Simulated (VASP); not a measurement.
# TiTe2 with r2SCAN: from relaxation to properties

What structure and properties does r2SCAN give TiTe2, and how near are they to the measured ones? The steps: first try, relaxing cell and atoms (r2SCAN), second relaxation, single point with fields (r2SCAN), band structure (r2SCAN), density of states (r2SCAN), zone-centre phonons (r2SCAN), volume scan with r2SCAN and fit for r2SCAN. The start is a cell from a database of measured crystal structures.

Method: r2SCAN, no spin polarisation; plane waves and PAW (Ti_sv, Te), in VASP 6.6.1.

**What experiment says.**

“Switching of the topologically trivial and non-trivial quantum phase transitions in compressed 1T-TiTe2: Experiments and Theory” (2017, arxiv:1709.00815) quotes from earlier work for TiTe2, 1T, CdI2-type trigonal (single crystal): Raman mode (Eg, earlier experiment (Ref. 34)) 102 cm⁻¹ [literature value quoted from Ref. 34, single crystal]; Raman mode (A1g, earlier experiment (Ref. 34)) 145 cm⁻¹ [literature value quoted from Ref. 34, single crystal].

## Step 1: The starting structure

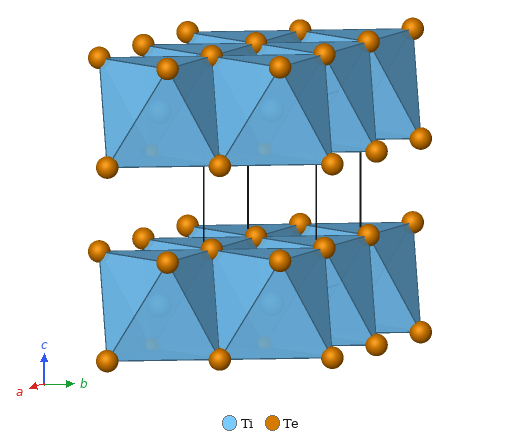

The cell as given, slightly off an axis (titanium blue, tellurium orange). 2×1×1 cells are drawn. Some periodic images of atoms are drawn too.

Structure file:

```xyz
3
Lattice="3.7770 0.0000 0.0000 -1.8885 3.2710 0.0000 0.0000 0.0000 6.4980" Properties=species:S:1:pos:R:3 pbc="T T T"
Ti    0.0000    0.0000    0.0000
Te    1.8885    1.0903    1.7077
Te    0.0000    2.1807    4.7903
```

## Step 2: First try

This run is made with a changed input; what comes of it follows.

INCAR reads:

```
SYSTEM = TiTe2
PREC = Accurate
ENCUT = 400
EDIFF = 1E-06
NELM = 87
ISMEAR = 0
SIGMA = 0.05
LREAL = .FALSE.
ALGO = Normal
METAGGA = R2SCAN
LASPH = .TRUE.
NBANDS = 18
LORBIT = 11
LWAVE = .FALSE.
LCHARG = .FALSE.
KPAR = 2
IBRION = 2
NSW = 1
ISIF = 3
EDIFFG = -0.01
```

POSCAR reads:

```
TiTe2
1.0
    3.7770000000      0.0000000000      0.0000000000
   -1.8885000000      3.2709779501      0.0000000000
    0.0000000000      0.0000000000      6.4980000000
Ti Te
1 2
Direct
    0.0000000000      0.0000000000      0.0000000000
    0.6666666667      0.3333333333      0.2628000000
    0.3333333333      0.6666666667      0.7372000000
```

KPOINTS reads:

```
Automatic mesh
0
Gamma
6 6 3
0 0 0
```

The projector-augmented-wave data sets are Ti_sv and Te (PBE family, release 64).

Command:

```sh
$ mpirun -np 2 vasp_std
```

Log:

```text
[banner, memory and clock lines left out]
running    2 mpi-ranks, on    1 nodes
[...]
|                                                                             |
|               ----> ADVICE to this user running VASP <----                  |
|                                                                             |
|     You enforced a specific xc type in the INCAR file but a different       |
|     [... a line on the potential file left out ...]
|     I HOPE YOU KNOW WHAT YOU ARE DOING!                                     |
|                                                                             |

 LDA part: xc-table for (None), standard interpolation
 POSCAR, INCAR and KPOINTS ok, starting setup
[...]
entering main loop
       N       E                     dE             d eps       ncg     rms          rms(c)
DAV:   1     0.110525699361E+03    0.11053E+03   -0.97218E+03   612   0.106E+03
DAV:   2    -0.585571809674E+02   -0.16908E+03   -0.16570E+03   672   0.292E+02
DAV:   3    -0.725467896230E+02   -0.13990E+02   -0.13700E+02   908   0.813E+01
DAV:   4    -0.731026106626E+02   -0.55582E+00   -0.55386E+00   828   0.147E+01
[...]
DAV:  15    -0.662440457002E+02   -0.21639E-05   -0.13362E-05   686   0.218E-02    0.156E-02
DAV:  16    -0.662440468312E+02   -0.11311E-05   -0.19903E-06   478   0.944E-03    0.932E-03
DAV:  17    -0.662440469113E+02   -0.80031E-07   -0.63987E-07   354   0.657E-03
   1 F= -.66244047E+02 E0= -.66242501E+02  d E =-.662440E+02
[...]
```

Run time: 34 s. Hardware: 2 MPI ranks of Intel Xeon Platinum 8488C (Sapphire Rapids), shared host; peak memory 0.35 GiB.

Lines that name or quote the potential files are left out of all logs, and their timing lines are given in words.

Parts of OUTCAR (step 2):

```text
 k-point     1 :       0.0000    0.0000    0.0000
  band No.  band energies     occupation
    ...
      5      -6.1844      2.00000
      6      -4.5987      2.00000
      7       1.2987      2.00000
      8       4.8864      2.00000
      9       4.8864      2.00000
     10       7.2394      0.00000
     11       7.2394      0.00000
     12       7.2479      0.00000
     13       7.2762      0.00000
     14       7.7746      0.00000
    ...

  Total        0.5471804      0.5471804      0.1755295      0.0000000      0.0000000      0.0000000
  in kB       10.9203561     10.9203561      3.5031312      0.0000000      0.0000000      0.0000000
  external PRESSURE =       8.4479478 kB  Pullay stress =       0.0000000 kB

 POSITION                                       TOTAL-FORCE (eV/Angst)
 -----------------------------------------------------------------------------------
      0.00000      0.00000      0.00000        -0.000000      0.000000      0.000000
      1.88850      1.09033      1.70767        -0.000000      0.000000     -0.218498
     -0.00000      2.18065      4.79033         0.000000     -0.000000      0.218498
 -----------------------------------------------------------------------------------
    total drift:                                0.000000     -0.000000      0.000000

  FREE ENERGIE OF THE ION-ELECTRON SYSTEM (eV)
  ---------------------------------------------------
  free  energy   TOTEN  =       -66.2440469113 eV

  energy  without entropy=      -66.2409546227  energy(sigma->0) =      -66.24250077

[... 19 further parts left out ...]
[key lines of the parts left out:]
E-fermi :   6.8132
```

CONTCAR:

```
TiTe2
   1.00000000000000
     3.7770000000000001    0.0000000000000000    0.0000000000000000
    -1.8885000000000001    3.2709779500999998    0.0000000000000000
     0.0000000000000000    0.0000000000000000    6.4980000000000002
  Ti              Te
     1     2
Direct
     0.0000000000000000    0.0000000000000000    0.0000000000000000
     0.6666666667000030    0.3333333332999970    0.2627999999999986
     0.3333333332999970    0.6666666667000030    0.7372000000000014
```

The relaxation used up its NSW steps before forces and stress met EDIFFG.

The fault in the input: too few ionic steps (NSW = "1"). Raise NSW.

## Step 3: Relaxing cell and atoms (r2SCAN)

The start need not lie at this functional's minimum. ISIF = 3 frees volume, shape and positions, and EDIFFG sets the threshold on forces and stress at which the search stops.

Changes to INCAR since step 2:

```diff
@@ -4,3 +4,3 @@
 EDIFF = 1E-06
-NELM = 87
+NELM = 100
 ISMEAR = 0
@@ -17,3 +17,3 @@
 IBRION = 2
-NSW = 1
+NSW = 60
 ISIF = 3
```

POSCAR is that of step 2.

KPOINTS is that of step 2.

Command:

```sh
$ mpirun -np 2 vasp_std
```

Log:

```text
[banner, memory and clock lines left out]
running    2 mpi-ranks, on    1 nodes
 distrk:  each k-point on    1 cores,    2 groups
 distr:  one band on    1 cores,    1 groups

 POSCAR found type information on POSCAR TiTe
 POSCAR found :  2 types and       3 ions
 [... a notice as in an earlier step ...]

 LDA part: xc-table for (None), standard interpolation
 POSCAR, INCAR and KPOINTS ok, starting setup
 FFT: planning ... GRIDC
 FFT: planning ... GRID_SOFT
 FFT: planning ... GRID
 WAVECAR not read
 entering main loop
       N       E                     dE             d eps       ncg     rms          rms(c)
[... 17 cycles as in an earlier step ...]
   1 F= -.66244047E+02 E0= -.66242501E+02  d E =-.662440E+02
 curvature:   0.00 expect dE= 0.000E+00 dE for cont linesearch  0.000E+00
 trial: gam= 0.00000 g(F)=  0.461E-02 g(S)=  0.101E-01 ort = 0.000E+00 (trialstep = 0.100E+01)
 search vector abs. value=  0.147E-01
 bond charge predicted
       N       E                     dE             d eps       ncg     rms          rms(c)
DAV:   1    -0.663559125184E+02   -0.11187E+00   -0.20808E+00   774   0.167E+01    0.295E+00
DAV:   2    -0.664329856410E+02   -0.77073E-01   -0.22480E+00   728   0.120E+01    0.260E+00
DAV:   3    -0.662506983683E+02    0.18229E+00   -0.75416E-01   784   0.535E+00    0.568E-01
DAV:   4    -0.662530872139E+02   -0.23888E-02   -0.37566E-02   718   0.104E+00    0.204E-01
DAV:   5    -0.662532413440E+02   -0.15413E-03   -0.94061E-03   890   0.732E-01    0.205E-01
DAV:   6    -0.662533296583E+02   -0.88314E-04   -0.12998E-03   730   0.219E-01    0.822E-02
DAV:   7    -0.662536978657E+02   -0.36821E-03   -0.10410E-03   830   0.158E-01    0.752E-02
DAV:   8    -0.662536499107E+02    0.47955E-04   -0.49393E-04   692   0.120E-01    0.330E-02
DAV:   9    -0.662536564656E+02   -0.65549E-05   -0.28483E-05   828   0.353E-02    0.228E-02
DAV:  10    -0.662536563550E+02    0.11062E-06   -0.19879E-06   538   0.104E-02
   2 F= -.66253656E+02 E0= -.66251933E+02  d E =-.960944E-02
[... from here on, the cycles between the ionic steps are left out ...]
   3 F= -.66254570E+02 E0= -.66252792E+02  d E =-.105235E-01
   4 F= -.66260399E+02 E0= -.66258656E+02  d E =-.582882E-02
   5 F= -.66260939E+02 E0= -.66259227E+02  d E =-.636899E-02
   6 F= -.66264030E+02 E0= -.66262253E+02  d E =-.309017E-02
   7 F= -.66268943E+02 E0= -.66267420E+02  d E =-.800315E-02
   8 F= -.66269417E+02 E0= -.66268146E+02  d E =-.847776E-02
   9 F= -.66268405E+02 E0= -.66267274E+02  d E =0.101252E-02
  10 F= -.66270049E+02 E0= -.66268894E+02  d E =-.631819E-03
  11 F= -.66270473E+02 E0= -.66269280E+02  d E =-.424495E-03
  12 F= -.66270482E+02 E0= -.66269273E+02  d E =-.432672E-03
  13 F= -.66270485E+02 E0= -.66269279E+02  d E =-.436524E-03
  14 F= -.66270486E+02 E0= -.66269283E+02  d E =-.436635E-03
  15 F= -.66270516E+02 E0= -.66269316E+02  d E =-.304220E-04
  16 F= -.66270519E+02 E0= -.66269320E+02  d E =-.337822E-04
  17 F= -.66270550E+02 E0= -.66269363E+02  d E =-.303644E-04
  18 F= -.66270604E+02 E0= -.66269442E+02  d E =-.849423E-04
  19 F= -.66270583E+02 E0= -.66269409E+02  d E =-.636384E-04
  20 F= -.66270610E+02 E0= -.66269448E+02  d E =-.908684E-04
  21 F= -.66270647E+02 E0= -.66269478E+02  d E =-.371044E-04
  22 F= -.66270645E+02 E0= -.66269453E+02  d E =-.345571E-04
  23 F= -.66270664E+02 E0= -.66269480E+02  d E =-.535977E-04
 curvature:  -2.79 expect dE=-0.190E-03 dE for cont linesearch -0.101E-05
 trial: gam= 1.63451 g(F)=  0.156E-04 g(S)=  0.523E-04 ort =-0.649E-05 (trialstep = 0.473E+00)
 search vector abs. value=  0.358E-03
 bond charge predicted
       N       E                     dE             d eps       ncg     rms          rms(c)
DAV:   1    -0.662706988278E+02   -0.35475E-04   -0.26998E-03   618   0.365E-01    0.493E-02
DAV:   2    -0.662707350718E+02   -0.36244E-04   -0.78261E-04   668   0.208E-01    0.546E-02
DAV:   3    -0.662706827903E+02    0.52281E-04   -0.30606E-04   724   0.111E-01    0.130E-02
DAV:   4    -0.662706834110E+02   -0.62068E-06   -0.11210E-05   790   0.192E-02    0.642E-03
DAV:   5    -0.662706833544E+02    0.56614E-07   -0.73583E-07   426   0.730E-03
  24 F= -.66270683E+02 E0= -.66269493E+02  d E =-.195270E-04
 trial-energy change:   -0.000020  1 .order   -0.000017   -0.000027   -0.000008
 step:   0.6642(harm=  0.6642)  dis= 0.00189  next Energy=   -66.270683 (dE=-0.190E-04)
 reached required accuracy - stopping structural energy minimisation
```

The job ended after 7 min (2 MPI ranks; peak memory 0.37 GiB; 14 min of CPU time).

OUTCAR, selected parts (step 3):

```text
The static configuration has the point symmetry D_3d.

 Found     17 irreducible k-points:

   NELECT =      24.0000    total number of electrons

 E-fermi :   5.9801

 k-point     1 :       0.0000    0.0000    0.0000
  band No.  band energies     occupation
    ...
      5      -6.7161      2.00000
      6      -5.4033      2.00000
      7       0.9072      2.00000
      8       4.0384      2.00000
      9       4.0384      2.00000
     10       6.0085      0.42188
     11       6.3692      0.00000
     12       6.3693      0.00000
     13       6.4928      0.00000
     14       6.8713      0.00000
    ...

 k-point     2 :       0.1667    0.0000    0.0000
  band No.  band energies     occupation
    ...
      8       3.3602      2.00000
      9       4.0660      2.00000
     10       4.6267      2.00000
     11       5.6063      2.00000
     12       5.8814      1.99473
     13       6.3507      0.00000
     14       7.1243      0.00000
     15       7.2901      0.00000
     16       8.5820      0.00000
     17       9.0158      0.00000
    ...

  Total       -0.0217905     -0.0217905     -0.0037603      0.0000000      0.0000000      0.0000000
  in kB       -0.4068123     -0.4068123     -0.0702024      0.0000000      0.0000000      0.0000000
  external PRESSURE =      -0.2946090 kB  Pullay stress =       0.0000000 kB

  energy-cutoff  :      400.00
  volume of cell :       85.82
      direct lattice vectors                 reciprocal lattice vectors
     3.811812381  0.000000000 -0.000000000     0.262342398  0.151463454 -0.000000000
    -1.905906190  3.301126356  0.000000000    -0.000000000  0.302926908 -0.000000000
    -0.000000000  0.000000000  6.820080878     0.000000000 -0.000000000  0.146625827

 POSITION                                       TOTAL-FORCE (eV/Angst)
 -----------------------------------------------------------------------------------
      0.00000      0.00000      0.00000         0.000000     -0.000000      0.000000
      1.90591      1.10038      1.69322         0.000000     -0.000000     -0.002881
     -0.00000      2.20075      5.12686        -0.000000      0.000000      0.002881
 -----------------------------------------------------------------------------------
    total drift:                                0.000000      0.000000     -0.000000

  FREE ENERGIE OF THE ION-ELECTRON SYSTEM (eV)
  ---------------------------------------------------
  free  energy   TOTEN  =       -66.2706833544 eV

  energy  without entropy=      -66.2683023671  energy(sigma->0) =      -66.26949286

 reached required accuracy - stopping structural energy minimisation

 total charge
# of ion       s       p       d       tot
------------------------------------------
    1        2.163   6.129   1.798  10.090
    2        1.386   2.055   0.035   3.475
    3        1.386   2.055   0.035   3.475
--------------------------------------------------
tot          4.934  10.239   1.867  17.040

[... 7 parts as in an earlier step ...]

[... 5 further parts left out ...]
```

CONTCAR:

```
TiTe2
   1.00000000000000
     3.8118123807349344    0.0000000000000000   -0.0000000000000000
    -1.9059061903674672    3.3011263561828290    0.0000000000000000
    -0.0000000000000000    0.0000000000000002    6.8200808778782829
  Ti              Te
     1     2
Direct
     0.0000000000000000    0.0000000000000000    0.0000000000000000
     0.6666666667000030    0.3333333332999970    0.2482701245198303
     0.3333333332999970    0.6666666667000030    0.7517298754801699
```

This run has no spin polarisation, although Ti can carry a moment. The k-mesh is coarse for a metal. The bonds form layers, held to each other by dispersion, which r2SCAN holds only at short range, so the spacing between them may come out too wide. The PAW data sets were made with PBE, which is usual practice but a small mismatch for other functionals. The run keeps the 12 symmetry operations of its start, so it cannot find a distortion of lower symmetry.

Step by step (22 of 24):

```tsv
step	energy less that of the first step (eV)	largest force (eV/Å)	pressure (GPa)	volume (Å³)
1	0.0000	0.2185	0.84	80.28
2	-0.0096	0.2467	-0.06	81.93
3	-0.0105	0.2609	-0.53	82.76
4	-0.0164	0.0872	-0.10	82.93
5	-0.0169	0.0145	0.11	83.00
6	-0.0200	0.0109	0.15	83.27
8	-0.0254	0.0056	0.36	84.37
9	-0.0244	0.1392	-0.63	86.05
10	-0.0260	0.0554	-0.03	85.00
11	-0.0264	0.0175	-0.01	85.25
12	-0.0264	0.0032	-0.01	85.34
13	-0.0264	0.0075	-0.02	85.31
14	-0.0264	0.0104	-0.03	85.29
15	-0.0265	0.0062	0.08	85.22
16	-0.0265	0.0026	0.06	85.24
17	-0.0265	0.0007	0.06	85.27
19	-0.0265	0.0202	0.03	85.58
20	-0.0266	0.0123	0.03	85.47
21	-0.0266	0.0123	0.02	85.59
22	-0.0266	0.0128	-0.10	85.93
23	-0.0266	0.0127	-0.06	85.80
24	-0.0266	0.0029	-0.03	85.82
```

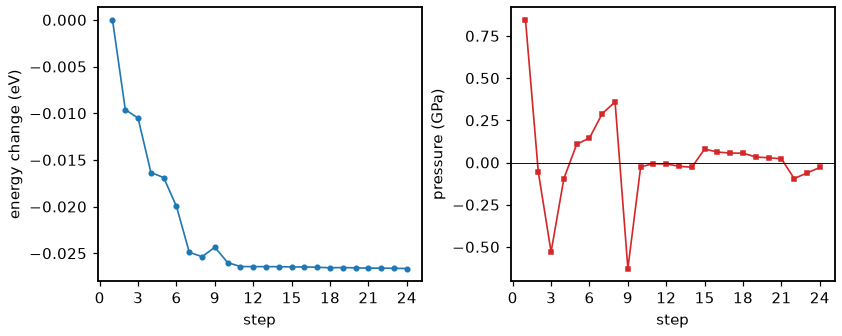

Energy and pressure along the relaxation.

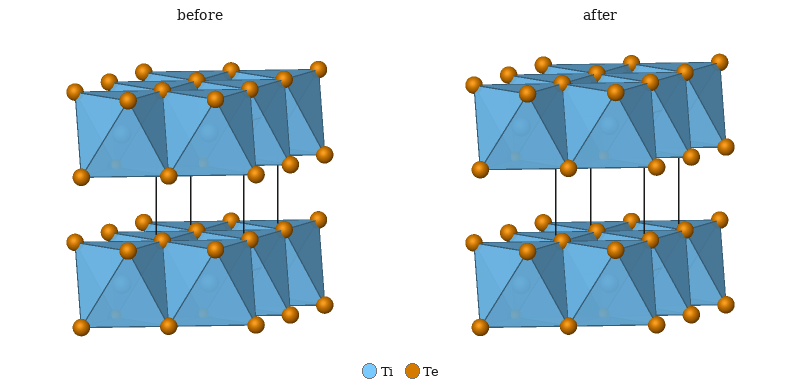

Before and after, at one scale.

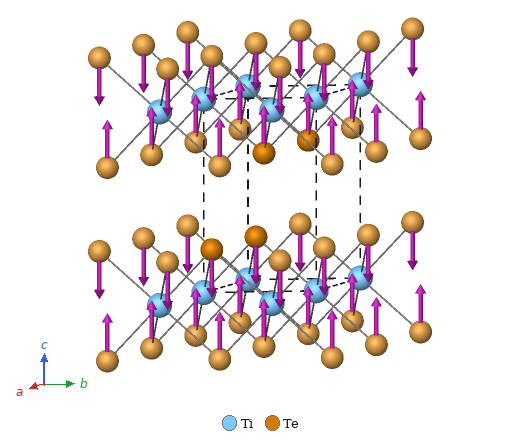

Displacements in the relaxation, exaggerated, measured against the changing cell; the longest in the cell stands for 0.10 Å. 2×1×1 cells are drawn. Some periodic images of atoms are drawn too.

```tsv
conventional cell, symmetrised	before	after	change
a (Å)	3.777	3.812	+0.9 %
b (Å)	3.777	3.812	+0.9 %
c (Å)	6.498	6.820	+5.0 %
volume (Å³/atom)	26.76	28.61	+6.9 %
```

The atoms that moved most (Å, as changes of fractional coordinates times the final cell):

```tsv
atom	dx	dy	dz	length
Te3	0.000	0.000	0.099	0.099
Te2	0.000	0.000	-0.099	0.099
```

The relaxed structure:

```xyz
3
Lattice="3.8118 0.0000 0.0000 -1.9059 3.3011 0.0000 0.0000 0.0000 6.8201" Properties=species:S:1:pos:R:3 pbc="T T T"
Ti    0.0000    0.0000    0.0000
Te    1.9059    1.1004    1.6932
Te    0.0000    2.2008    5.1269
```

This step gave:

| Quantity | Value |
| --- | --- |
| electrons | 24 |
| bands | 18 |
| irreducible k-points | 17 |
| symmetry operations | 12 |
| free energy (TOTEN) | -66.2707 eV |
| energy at zero smearing | -66.2695 eV |
| Fermi energy | 5.980 eV |
| pressure | -0.02946 GPa |
| metallic | yes |
| SCF cycles over all ionic steps | 186 |

It ends with a largest force of 0.003 eV/Å and a pressure of -0.03 GPa. The volume lies +6.9 % from that of the database's start.

(Continued in part 2 of 5.)

[Lines on the potential files, build, host, timing and source positions are cut from VASP's logs without a mark.]

[Logs are printed without paths, hosts, clocks, repeated set-up lines and the standing remarks that a program may print on its own settings, such as how far it seeks lower states.]

[Hosts, paths, dates, database ids (printed as entryN), source tags and the programs' standing remarks are cut or masked in the printed files.]

[A measured line is paired with the nearest computed mode of its activity, which favours agreement.]

[In band tables of VASP the shares of atoms and orbitals are scaled to a sum of 1 inside the atoms' spheres.]
